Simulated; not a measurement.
# Cr_Si in SiO2 (P3_121), charge −1

One charge state (−1) of a substitutional impurity in SiO2 (P3_121), run in a cell of 72 host atoms with 1 Si taken out and 1 Cr put in.

Calculated with an electronic-structure code; plane-wave PAW DFT, r2SCAN; relaxation and single points of a defect supercell at fixed charge in a uniform background.

### 1. Starting point

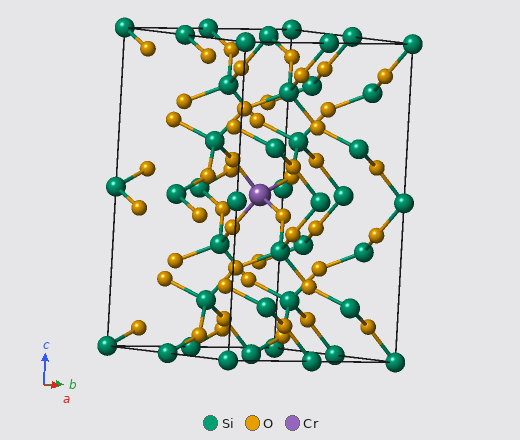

The cell as given, slightly off an axis (silicon teal, oxygen orange, chromium purple). Bonds to atoms that aren't drawn are left out. Some periodic images of atoms are drawn too.

The cell holds 72 atoms: 23 Si, 48 O and 1 Cr. Cell: a = 9.842 Å, b = 9.842 Å, c = 10.833 Å, α = 90.0°, β = 90.0°, γ = 120.0°. It derives from SiO2 (space group P3_121). Nearest the centre at fractional (0.266, 0.266, 0.500): Cr10 at 0.00 Å, O9 at 1.61 Å, O14 at 1.61 Å, O16 at 1.62 Å, O4 at 1.62 Å, Si30 at 3.06 Å, Si38 at 3.06 Å, Si12 at 3.06 Å. The cell carries charge −1.

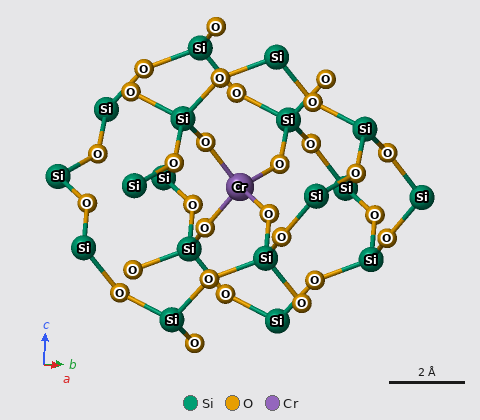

The atoms within 5 Å of the centre.

Screening for the image-charge correction: ε∞ = (2.49, 2.49, 2.52), ε0 = (4.64, 4.64, 4.86), computed on the host (DFPT, PBEsol, on the r2SCAN cell), and a cell off the functional's own equilibrium shifts the ionic part.

The cell's shortest repeat is 9.8 Å.

The run is spin-polarised, with the moment locked to 3 μB.

### 2. Geometry, r2SCAN

Each atom starts 0.05 Å or so off its site in a random direction: a symmetric start keeps its symmetry, and would miss off-centre moves and Jahn–Teller distortions. Forces are taken at one point at (¼, ¼, ¼). The cell holds 1 electron more than the neutral one, with a uniform background that keeps it neutral on the whole. The moment is locked at 3 μB to get this spin state; other moments, where tried, are runs of their own.

Contents of qm1_M3.relax/input.yaml:

```yaml
crystal:
  lattice:
    - [9.84220413, 0.0, 0.0]
    - [-4.92110207, 8.52359881, 0.0]
    - [0.0, 0.0, 10.83306953]
  atoms:
    - { symbol: Si, position: [0.26551436, 0.26551436, 0.0] }
    - { symbol: Si, position: [0.0, 0.23448564, 0.33333333] }
    - { symbol: Si, position: [0.23448564, 0.0, 0.16666667] }
    - { symbol: O, position: [0.13451903, 0.2066065, 0.39229212] }
    - { symbol: O, position: [0.2933935, 0.42791253, 0.05895878] }
    - { symbol: O, position: [0.07208747, 0.36548097, 0.22562545] }
    - { symbol: O, position: [0.2066065, 0.13451903, 0.10770788] }
    - { symbol: O, position: [0.36548097, 0.07208747, 0.27437455] }
    - { symbol: O, position: [0.42791253, 0.2933935, 0.44104122] }
    - { symbol: Cr, position: [0.26551436, 0.26551436, 0.5], spin: 3.0 }
    - { symbol: Si, position: [0.0, 0.23448564, 0.83333333] }
    - { symbol: Si, position: [0.23448564, 0.0, 0.66666667] }
    - { symbol: O, position: [0.13451903, 0.2066065, 0.89229212] }
    - { symbol: O, position: [0.2933935, 0.42791253, 0.55895878] }
    - { symbol: O, position: [0.07208747, 0.36548097, 0.72562545] }
    - { symbol: O, position: [0.2066065, 0.13451903, 0.60770788] }
    - { symbol: O, position: [0.36548097, 0.07208747, 0.77437455] }
    - { symbol: O, position: [0.42791253, 0.2933935, 0.94104122] }
    - { symbol: Si, position: [0.26551436, 0.76551436, 0.0] }
    - { symbol: Si, position: [0.0, 0.73448564, 0.33333333] }
    - { symbol: Si, position: [0.23448564, 0.5, 0.16666667] }
    - { symbol: O, position: [0.13451903, 0.7066065, 0.39229212] }
    - { symbol: O, position: [0.2933935, 0.92791253, 0.05895878] }
    - { symbol: O, position: [0.07208747, 0.86548097, 0.22562545] }
    - { symbol: O, position: [0.2066065, 0.63451903, 0.10770788] }
    - { symbol: O, position: [0.36548097, 0.57208747, 0.27437455] }
    - { symbol: O, position: [0.42791253, 0.7933935, 0.44104122] }
    - { symbol: Si, position: [0.26551436, 0.76551436, 0.5] }
    - { symbol: Si, position: [0.0, 0.73448564, 0.83333333] }
    - { symbol: Si, position: [0.23448564, 0.5, 0.66666667] }
    - { symbol: O, position: [0.13451903, 0.7066065, 0.89229212] }
    - { symbol: O, position: [0.2933935, 0.92791253, 0.55895878] }
    - { symbol: O, position: [0.07208747, 0.86548097, 0.72562545] }
    - { symbol: O, position: [0.2066065, 0.63451903, 0.60770788] }
    - { symbol: O, position: [0.36548097, 0.57208747, 0.77437455] }
    - { symbol: O, position: [0.42791253, 0.7933935, 0.94104122] }
    - { symbol: Si, position: [0.76551436, 0.26551436, 0.0] }
    - { symbol: Si, position: [0.5, 0.23448564, 0.33333333] }
    - { symbol: Si, position: [0.73448564, 0.0, 0.16666667] }
    - { symbol: O, position: [0.63451903, 0.2066065, 0.39229212] }
    - { symbol: O, position: [0.7933935, 0.42791253, 0.05895878] }
    - { symbol: O, position: [0.57208747, 0.36548097, 0.22562545] }
    - { symbol: O, position: [0.7066065, 0.13451903, 0.10770788] }
    - { symbol: O, position: [0.86548097, 0.07208747, 0.27437455] }
    - { symbol: O, position: [0.92791253, 0.2933935, 0.44104122] }
    - { symbol: Si, position: [0.76551436, 0.26551436, 0.5] }
    - { symbol: Si, position: [0.5, 0.23448564, 0.83333333] }
    - { symbol: Si, position: [0.73448564, 0.0, 0.66666667] }
    - { symbol: O, position: [0.63451903, 0.2066065, 0.89229212] }
    - { symbol: O, position: [0.7933935, 0.42791253, 0.55895878] }
    - { symbol: O, position: [0.57208747, 0.36548097, 0.72562545] }
    - { symbol: O, position: [0.7066065, 0.13451903, 0.60770788] }
    - { symbol: O, position: [0.86548097, 0.07208747, 0.77437455] }
    - { symbol: O, position: [0.92791253, 0.2933935, 0.94104122] }
    - { symbol: Si, position: [0.76551436, 0.76551436, 0.0] }
    - { symbol: Si, position: [0.5, 0.73448564, 0.33333333] }
    - { symbol: Si, position: [0.73448564, 0.5, 0.16666667] }
    - { symbol: O, position: [0.63451903, 0.7066065, 0.39229212] }
    - { symbol: O, position: [0.7933935, 0.92791253, 0.05895878] }
    - { symbol: O, position: [0.57208747, 0.86548097, 0.22562545] }
    - { symbol: O, position: [0.7066065, 0.63451903, 0.10770788] }
    - { symbol: O, position: [0.86548097, 0.57208747, 0.27437455] }
    - { symbol: O, position: [0.92791253, 0.7933935, 0.44104122] }
    - { symbol: Si, position: [0.76551436, 0.76551436, 0.5] }
    - { symbol: Si, position: [0.5, 0.73448564, 0.83333333] }
    - { symbol: Si, position: [0.73448564, 0.5, 0.66666667] }
    - { symbol: O, position: [0.63451903, 0.7066065, 0.89229212] }
    - { symbol: O, position: [0.7933935, 0.92791253, 0.55895878] }
    - { symbol: O, position: [0.57208747, 0.86548097, 0.72562545] }
    - { symbol: O, position: [0.7066065, 0.63451903, 0.60770788] }
    - { symbol: O, position: [0.86548097, 0.57208747, 0.77437455] }
    - { symbol: O, position: [0.92791253, 0.7933935, 0.94104122] }
  host:
    repeats: [2, 2, 2]
    atoms:
      - { symbol: Si, position: [0.53102872, 0.53102872, 0.0] }
      - { symbol: Si, position: [0.0, 0.46897128, 0.66666667] }
      # ... 7 more atoms of the perfect host
total_charge: -1
basis:
  ecutwfc: 500
  xc_grid: 2
hamiltonian:
  xc: r2scan
  pseudopotentials: { kind: paw, paw: { folder: soft_1 } }
kpoints:
  mp_grid: { grid: [1, 1, 1], shift: [0.25, 0.25, 0.25] }
magnetization:
  spin_polarized: true
  initial_magnetization: 3
  spin_locking: { lock_magnetization: hard }
scf:
  occupations: { method: fixed }
  max_iter: 80
output:
  forces: true
  charged_corrections:
    epsilon: [2.49, 2.49, 2.52]
    static_epsilon: [4.64, 4.64, 4.86]
    defect_position: [0.265514, 0.265514, 0.5]
relax:
  f_tol: 0.02
  max_steps: 80
  random_displacement: { amplitude: 0.05, seed: 2077 }
checkpoint:
  write: "../qm1_M3.relax.run"
  compress: false
  write_wavefunctions: true
  write_every: 100000
```

Run with:

```bash
$ dft run input.yaml --threads 4 --pin off --max-ram 15073MiB --backend cpu --events-out ev --progress --plain --runs-dir out
```

Numbers of over 12 decimals in the logs are rounded to 6 here.

Output:

```text
[... repeated set-up lines and file paths are left out, and long positions are rounded to six places ...]
Warning: This run holds its total moment fixed (magnetization.spin_locking.lock_magnetization: hard) and mixes its density by anderson or broyden (scf.mixing.algorithm, typed or taken by auto). [...]
Engine: dft, aarch64-unknown-linux-gnu
Pseudopotentials: kind: paw
Pseudopotential: Si, paw, valence charge 4, recommended cutoff 500 eV (meta_gga), soft_1/Si.paw
Pseudopotential: O, paw, valence charge 6, recommended cutoff 500 eV (meta_gga), soft_1/O.paw
Pseudopotential: Cr, paw, valence charge 14, recommended cutoff 500 eV (meta_gga), soft_1/Cr.paw
Functional definition: r2SCAN
  parameter k0 = 0.174
  parameter k1 = 0.065
  parameter a1 = 4.9479
  exchange = r2scan_x(k0 = k0, k1 = k1, a1 = a1)
  correlation = r2scan_c
Crystal: 72 atoms, lattice volume = 908.797 Å³
Basis set: ecut = 500 eV, 23025 PW (Γ), exchange–correlation on 144×144×160 points (8 copies of the dense FFT grid, shifted against one another)
Bands: 271, of which v1, the nominal top of the filled ones, is band 198 counted from 1 (197 counted from 0)
Symmetry: 1 space group operations
k-points: 1
Non-local potential: Si, projectors of the file, l = 0: 2, l = 1: 2, l = 2: 1
Non-local potential: O, projectors of the file, l = 0: 2, l = 1: 2, l = 2: 1
Non-local potential: Cr, projectors of the file, l = 0: 3, l = 1: 2, l = 2: 3, l = 3: 1
PAW form: soft (Blöchl's): semilocal exchange-correlation on the pseudo side does not see the compensation charge
PAW frozen core: Si, regenerated for the run's functional (the file was generated under x = pbe(κ = 0.804, μ = 0.219515), c = pbe(β = 0.066725))
PAW frozen core: O, regenerated for the run's functional (the file was generated under x = pbe(κ = 0.804, μ = 0.219515), c = pbe(β = 0.066725))
PAW frozen core: Cr, regenerated for the run's functional (the file was generated under x = pbe(κ = 0.804, μ = 0.219515), c = pbe(β = 0.066725))
PAW one-centre angular grid: Si, 302 points (default); XC on 160 Gauss nodes
PAW one-centre angular grid: O, 302 points (default); XC on 160 Gauss nodes
PAW one-centre angular grid: Cr, 590 points (default); XC on 160 Gauss nodes
Initial density: superposition of atomic densities (chi_scale 0.1, normalization cell, long waves kept (reshape's long-wave potential 0.44 eV rms))
Starting moments: Σ|m| = 3 μB on 1 of 72 sites
Initial wavefunctions: pseudopotential atomic-orbital guess
Functional: x = r2scan, c = r2scan; τ floored in thin density (d = 2e-4 eV/Å³)
SCF iter   1: F=—  HF=-45479.598222 eV  |F-HF|=—  |Δ(HF+E_count)|=         —  Δρ=6.41e-2 (↑6.41e-2 ↓6.40e-2)  dr2=1.51e2  dr2_τ=3.95e0  dr2_m=3.70e-1  M=3.000 μB ∫|m|=3.145 μB  β_m=1.20  ethr=3.10e-3  ⟨swp⟩=4.0  Hψ=1756  notcnv=0  defer=140
preconditioner: auto → Resta (q_TF=auto, 2.375 Å⁻¹)  ε∞=2.6  [insulator: Δε(μ)=0.312 eV  Ē_g=18.883 eV  n_scr=212 (ndim 8)  ℏωp=24.2 eV  f_vac=0.005  ε∞_Penn≈2.6]
spin=Collinear: Resta preconditioning applied to the charge; magnetization (m = ρ↑ − ρ↓) channel mixes plain (no charge-response kernel on spin).
SCF iter   2: F=—  HF=-45451.137123 eV  |F-HF|=—  |Δ(HF+E_count)|=    2.85e1  Δρ=3.24e-2 (↑3.21e-2 ↓3.24e-2)  dr2=4.03e1  dr2_τ=3.86e-1  dr2_m=3.45e-2  M=3.000 μB ∫|m|=3.125 μB  β_m=1.20  ethr=3.10e-3  ⟨swp⟩=4.0  Hψ=981  notcnv=0  defer=143  κ⁻¹=1.0e0(r=1)
SCF iter   3: F=—  HF=-45447.772643 eV  |F-HF|=—  |Δ(HF+E_count)|=    3.36e0  Δρ=1.65e-2 (↑1.64e-2 ↓1.65e-2)  dr2=5.56e0  dr2_τ=1.02e-1  dr2_m=9.44e-3  M=3.000 μB ∫|m|=3.176 μB  β_m=1.20  ethr=3.10e-3  ⟨swp⟩=3.5  Hψ=935  notcnv=0  defer=141  κ⁻¹=6.8e-2(r=2)
SCF iter   4: F=—  HF=-45448.533636 eV  |F-HF|=—  |Δ(HF+E_count)|=   7.61e-1  Δρ=1.83e-2 (↑1.83e-2 ↓1.04e-2)  dr2=4.61e0  dr2_τ=6.72e-2  dr2_m=4.38e-1  M=3.000 μB ∫|m|=3.171 μB  β_m=1.20  ethr=1.41e-3  ⟨swp⟩=3.0  Hψ=573  notcnv=0  defer=143  κ⁻¹=5.7e-2(r=3)
SCF iter   5: F=—  HF=-45448.449306 eV  |F-HF|=—  |Δ(HF+E_count)|=   8.43e-2  Δρ=1.05e-2 (↑1.05e-2 ↓8.80e-3)  dr2=1.69e0  dr2_τ=3.24e-2  dr2_m=1.40e-1  M=3.000 μB ∫|m|=3.127 μB  β_m=1.20  ethr=1.17e-3  ⟨swp⟩=3.0  Hψ=881  notcnv=0  defer=143  κ⁻¹=7.3e-3(r=4)
SCF iter   6: F=—  HF=-45448.768728 eV  |F-HF|=—  |Δ(HF+E_count)|=   3.19e-1  Δρ=5.69e-3 (↑5.69e-3 ↓2.30e-3)  dr2=5.64e-1  dr2_τ=7.64e-3  dr2_m=5.54e-2  M=3.000 μB ∫|m|=3.104 μB  β_m=1.20  ethr=4.29e-4  ⟨swp⟩=2.5  Hψ=969  notcnv=0  defer=140  κ⁻¹=1.7e-3(r=5)
SCF iter   7: F=—  HF=-45448.799553 eV  |F-HF|=—  |Δ(HF+E_count)|=   3.08e-2  Δρ=3.13e-3 (↑3.13e-3 ↓9.96e-4)  dr2=1.92e-1  dr2_τ=1.41e-3  dr2_m=1.76e-2  M=3.000 μB ∫|m|=3.101 μB  β_m=1.20  ethr=1.43e-4  ⟨swp⟩=2.5  Hψ=808  notcnv=0  defer=143  κ⁻¹=2.4e-4(r=6)
SCF iter   8: F=—  HF=-45448.808504 eV  |F-HF|=—  |Δ(HF+E_count)|=   8.95e-3  Δρ=1.04e-3 (↑1.04e-3 ↓5.38e-4)  dr2=1.54e-2  dr2_τ=2.55e-4  dr2_m=1.29e-3  M=3.000 μB ∫|m|=3.095 μB  β_m=1.20  ethr=4.87e-5  ⟨swp⟩=2.0  Hψ=486  notcnv=0  defer=143  κ⁻¹=8.5e-5(r=7)
SCF iter   9: F=—  HF=-45448.814153 eV  |F-HF|=—  |Δ(HF+E_count)|=   5.65e-3  Δρ=4.54e-4 (↑4.54e-4 ↓3.29e-4)  dr2=2.62e-3  dr2_τ=5.26e-5  dr2_m=8.21e-5  M=3.000 μB ∫|m|=3.095 μB  β_m=1.20  ethr=3.91e-6  ⟨swp⟩=2.5  Hψ=808  notcnv=0  defer=143  κ⁻¹=1.3e-5(r=8)
[...]
relax step  15: F+E_penalty+E_count = -45456.33617666 eV  Δ(F+E_penalty+E_count) = -3.846e-4 eV  max|allowed force component| = 8.688e-3 eV/Å  Δτ_max = 0.0078 Å  (9 SCF iters, accepted)
NSCF: frozen V_eff on 1 k-points
the band table was solved once a step of the walk had ended and its energy, with any forces and stress, was formed, with the checks that follow a solve (2896 applications of the Hamiltonian). They found nothing against the state; [...]
iter 1 solved again at ethr=8.56e-12 eV; its pass at ethr=3.10e-3 eV (dr2=3.38e-8 eV) is discarded
SCF iter   1: F=—  HF=-45456.336177 eV  |F-HF|=—  |Δ(HF+E_count)|=         —  Δρ=2.43e-6 (↑2.43e-6 ↓1.68e-6)  dr2=3.37e-8  dr2_τ=1.04e-9  dr2_m=1.39e-9  M=3.000 μB ∫|m|=3.132 μB  β_m=1.20  ethr=8.56e-12  ⟨swp⟩=1.0  Hψ=1506  notcnv=0
SCF iter   2: F=-45456.336177 eV  HF=-45456.336177 eV  |F-HF|=8.17e-8  |Δ(HF+E_count)|=   4.97e-8  Δρ=2.12e-6 (↑2.12e-6 ↓1.49e-6)  dr2=2.55e-8  dr2_τ=7.51e-10  dr2_m=8.92e-10  M=3.000 μB ∫|m|=3.132 μB  ethr=8.54e-12  ⟨swp⟩=3.0  Hψ=1144  notcnv=0
SCF 16 converged in 2 iterations: F = -45456.336177 eV  dr2 = 2.55e-8
NSCF: frozen V_eff on 1 k-points
the band table was solved once a step of the walk had ended and its energy, with any forces and stress, was formed, with the checks that follow a solve (1885 applications of the Hamiltonian). They found nothing against the state; [...]
SCF converged after 2 iterations
Stability not checked: this state was not tested for a lower state beside it, because the mixer in use, unlike msr1, does not test its closes by its own steps (another_mixer; see scf.mixing.algorithm and scf.lower_state_search)
Magnetization: 3.0000 μB (199.0000 up, 196.0000 down)
Absolute magnetization: 3.1390 μB (∫|ρ↑−ρ↓|, with the PAW one-centre terms)
Spin contamination: 0.0130 ħ² per cell (⟨S²⟩ above its minimum at these occupations)
Per-site moments (μB) at R_I (Å): [(1.0810901331959942e-5, 0.666285), (0.00220781, 0.655147), (4.8806941722147935e-5, 0.664085), [... 69 left out ...]
Free energy (F): -45456.336177 eV
Harris-Foulkes:  -45456.336177 eV  (|F-HF|=8.17e-8)
Internal energy: -45456.336177 eV  (E = F + TS)
E sigma→0 (E₀):  -45456.336177 eV
Fermi energy:    5.749750 (↑ 5.749750, ↓ 2.664398) eV
--- Per-component energies (eV) ---
  E_band       = -2225.151316
  E_kinetic    = 9661.889782
  E_local      = -25733.301050  (includes V_loc(G=0)·N_el)
  E_nonlocal   = 3022.653994
  E_hartree    = 9660.428851
  E_xc         = -4786.785935
  E_vxc        = -6343.731397  (∫ρ·V_xc dr)
  E_paw        = -21116.578248  (= ΣΔE_a)
  E_vpaw       = -2551.640552  (= ΣTr[D̂ρ^β])
  E_aug_tail   = 0.013928  (compensation charges beyond the density's cutoff)
  E_vtau       = 398.106270  (kinetic-family band-sum trace: ∫τ·v_τ [+ j·A + Jᵃ·Aᵃ] dr)
  E_ewald      = -16161.094037
  E_core_change = -3.563462  (= ΣΔE_core)
  E_smearing   = -0.000000  (= −TS)
  E_closure    = 0.000000  (closes the sum)
  E_deformation_potential = -11.935281  (in the stress; not in F)
  Σ components = -45456.336177   (vs F -45456.336177, Δ=0.00e0)
--- Forces (eV/Å), atoms counted from 1 ---
  atom   1  Si     0.00331571     0.00124794    -0.00566415
  atom   2  Si    -0.00655999    -0.00058210     0.00076410
  [... 1 atom left out ...]
  atom   4  O     -0.00824669    -0.00223574    -0.00689752
  [... 4 atoms left out ...]
  atom   9  O      0.00035022    -0.00178442     0.00212951
  atom  10  Cr     0.00449766     0.00405066     0.00805704
  [... 1 atom left out ...]
  atom  12  Si    -0.00241628    -0.00148809     0.00321868
  [... 1 atom left out ...]
  atom  14  O     -0.00204137     0.00068141    -0.00322011
  [... 1 atom left out ...]
  atom  16  O     -0.00250586    -0.00228177     0.00535415
  [... 13 atoms left out ...]
  atom  30  Si    -0.00140310     0.00228975     0.00182180
  [... 1 atom left out ...]
  atom  32  O     -0.00035044     0.00249999    -0.00189090
  [... 5 atoms left out ...]
  atom  38  Si     0.00866597     0.00162288    -0.00309141
  [... 34 atoms left out ...]
  max |Σ_I F_I| component: 1.52e-3 eV/Å
--- Charged-cell corrections in eV (Makov–Payne, q = -1.000 e, ε = [4.640, 4.640, 4.860]) ---
  F (periodic)     = -45456.336177  (uncorrected; the corrections below are reported, never added to it)
  E_corr1          = +0.447975  (monopole, q²α_M/2ε̄L, of the cell on which ε is isotropic)
  F Makov-Payne    = -45455.888202  (F + E_corr1; no measured alignment; for a localised charge, not one spread in a band: unchecked)
  no potential alignment in this run, which stands beside a crystal: run the host's input off dft write-host-input, and read the two finished runs by dft place-levels (neither reads a slab, a wire or a sheet, whose cell leaves a vacuum)
--- Band table (eV) ---
  k-point 0 ↑: bands = ["-70.2105", "-40.4975", "-40.4343", "-40.3910", [... 263 left out ...] "14.9161", "14.9832", "15.0534", "15.0993"]
  k-point 0 ↓: bands = ["-66.6765", "-37.2145", "-36.7437", "-36.6679", [... 263 left out ...] "14.9293", "15.0071", "15.0794", "15.1239"]
--- Relaxed structure (15 steps of the walk, 14 accepted, 0 SCFs on fresh bases) ---
  F+E_penalty+E_count = -45456.33617666 eV   max|allowed force component| = 8.688e-3 eV/Å
  atoms:
    - { symbol: Si, position: [0.270837, 0.271149, -0.000161] }
    - { symbol: Si, position: [0.010926, 0.229679, 0.329618] }
    [... 1 atom left out ...]
    - { symbol: O, position: [0.152435, 0.204739, 0.368846] }
    [... 4 atoms left out ...]
    - { symbol: O, position: [0.464398, 0.278412, 0.450574] }
    - { symbol: Cr, position: [0.290274, 0.290486, 0.499817] }
    [... 1 atom left out ...]
    - { symbol: Si, position: [0.229407, 0.011070, 0.670089] }
    [... 1 atom left out ...]
    - { symbol: O, position: [0.278307, 0.464635, 0.549194] }
    [... 1 atom left out ...]
    - { symbol: O, position: [0.204487, 0.152545, 0.630738] }
    [... 13 atoms left out ...]
    - { symbol: Si, position: [0.224375, 0.517113, 0.668202] }
    [... 1 atom left out ...]
    - { symbol: O, position: [0.283978, 0.943336, 0.554469] }
    [... 5 atoms left out ...]
    - { symbol: Si, position: [0.516855, 0.224590, 0.331501] }
    [... 34 atoms left out ...]
```

Wall time 10 min (4 threads of Arm Neoverse V2, shared host); peak memory 3.7 GiB; 40 min of CPU time.

Step by step:

```
step  energy less that of the first step (eV)  largest force component (eV/Å)
   1                                   0.0000                         12.4844
   2                                  -4.2189                          6.9689
   3                                  -6.6690                          1.9121
   4                                  -7.1641                          1.9845
   5                                  -7.3626                          0.3309
   6                                  -7.3959                          0.1549
   7                                  -7.3586                          0.3020
   8                                  -7.4301                          0.0698
   9                                  -7.4418                          0.1221
  10                                  -7.4532                          0.0945
  11                                  -7.4707                          0.3528
  12                                  -7.5053                          0.2104
  13                                  -7.5086                          0.0827
  14                                  -7.5146                          0.0365
  15                                  -7.5150                          0.0087
```

Relaxation step 7 was tried and not accepted.

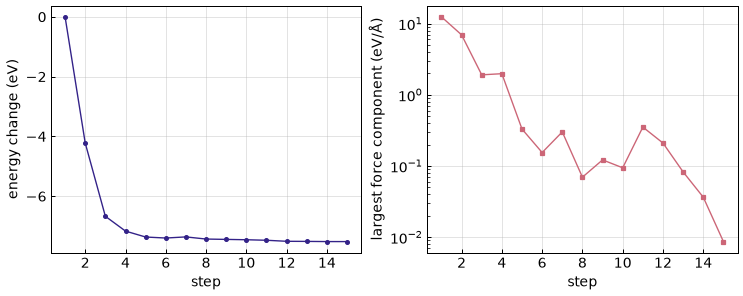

Energy and largest force along the relaxation.

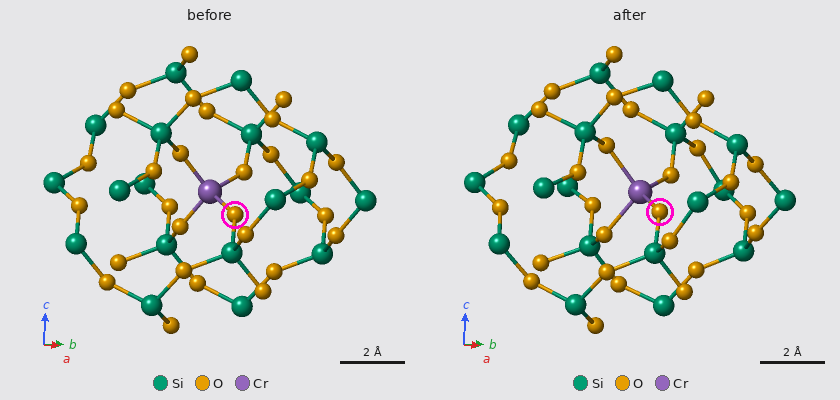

Before and after: the atoms that start within 5 Å of the centre. O9, which moves most, is ringed if it is among them.

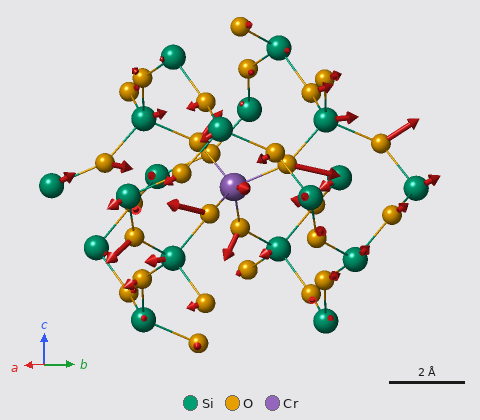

Displacements in the relaxation from the typed sites near the centre, exaggerated, the mean shift taken out; the longest in the cell stands for 0.46 Å.

The atoms that moved most (Å, from the sites as typed, ahead of the random displacement, the mean shift of all atoms taken out):

```
atom      dx      dy      dz  length
  O9   0.434  -0.131   0.105   0.465
 O14  -0.328   0.310  -0.104   0.463
 O40   0.305  -0.065  -0.200   0.370
 O34  -0.208   0.231   0.199   0.369
  O4   0.186  -0.019  -0.252   0.314
 O16  -0.109   0.150   0.251   0.312
Cr10   0.122   0.210   0.000   0.242
Si38   0.215  -0.088  -0.018   0.233
```

The largest force component ends at 0.0087 eV/Å, within the tolerance of 0.02 eV/Å. The energy fell by 7.51 eV, counted from the randomly displaced start.

Neighbours of Cr10 at the end:

```
atom  distance (Å)
  O4         1.850
 O16         1.850
  O9         1.855
 O14         1.855
 Si2         3.110
Si12         3.111
Si38         3.188
Si30         3.189
```

(Continued in part 2 of 2.)

[Logs are printed without paths, hosts, clocks, repeated set-up lines and the standing remarks that a program may print on its own settings, such as how far it seeks lower states.]

[Hosts, paths, dates, database ids (printed as entryN), source tags and the programs' standing remarks are cut or masked in the printed files.]

[A defect's name tells the site on which it was built; relaxed atoms can leave that site.]

[For some hosts the program warned that the k-mesh of the response run may be too coarse for force constants and the static dielectric constant; such warnings are not shown here.]
